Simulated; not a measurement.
## SiC (F-43m): refractive index against wavelength

The refractive index of SiC (F-43m) below the direct gap (4.55 eV on the mesh) is read from one computed spectrum, n = √(Re ε).

The structure is cubic, space group F-43m (No. 216). The conventional cell has a = 4.358 Å, b = 4.358 Å, c = 4.358 Å, α = 90.00°, β = 90.00°, γ = 90.00°. Si on site a is surrounded by 4 C at 1.89 Å. C on site c has 4 Si at 1.89 Å as nearest neighbours.

Method: PBE, independent particles, k-mesh 12×12×12 with interpolation inside its cells, Gaussian parameter 0.1 eV.

Launch of the response step: `dft run input.yaml --threads 4 --pin off --max-ram 8192MiB --backend cpu --events-out ev --progress --plain --runs-dir out`. The run took 3 s, on 4 threads of Arm Neoverse V2 (shared host).

| wavelength (nm) | photon energy E (eV) | n |
| --- | --- | --- |
| 1064 | 1.165 | 2.7128 |
| 850 | 1.459 | 2.7308 |
| 700 | 1.771 | ? |
| 633 | 1.959 | 2.7729 |
| 532 | 2.331 | 2.8150 |
| 450 | 2.755 | 2.8773 |
| 405 | 3.061 | 2.9342 |

In the single-oscillator model n² − 1 = E₀E_d/(E₀² − E²), so 1/(n² − 1) = E₀/E_d − E²/(E₀E_d) is linear in E².

Working, on the rows shown:

| x = E² (eV²) | y = 1/(n² − 1) |
| --- | --- |
| 1.35784 | 0.15725 |
| 2.12762 | 0.154864 |
| 3.83641 | 0.1495 |
| 5.43137 | 0.14442 |
| 7.59115 | 0.137384 |
| 9.37179 | 0.131414 |

Means: x̄ = 4.9527, ȳ = 0.14581. Σ(x − x̄)(y − ȳ) = -0.1573, Σ(x − x̄)² = 48.87. Slope = -0.1573 / 48.87 = -0.00322; intercept = ȳ − slope · x̄ = 0.16175. Turned back into n, the line misses the rows shown by at most 0.0016.

**Question.** Predict the last column of the withheld row from the fit.

**Answer.** At x = 3.1372 the line gives y = 0.15165, that is 2.7557. The run gave 2.7553, so the interpolation is off by 0.00044, 0.2 % of the range in the table.

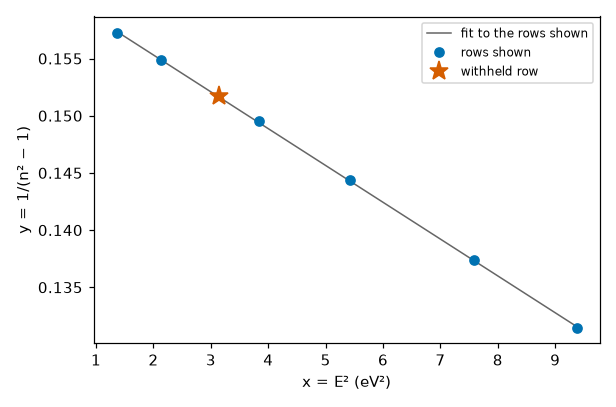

Refitted with all rows, the slope is -0.003221 and the intercept 0.16177. These give E₀ = √(intercept/−slope) = 7.09 eV and E_d = E₀/intercept = 43.8 eV; E₀ is 1.6 times the direct gap. The electronic limit at long wavelengths, without lattice vibrations, is n = √(1 + 1/intercept) = 2.680. Excitons are left out and so are local fields; PBE gaps are as a rule too small.
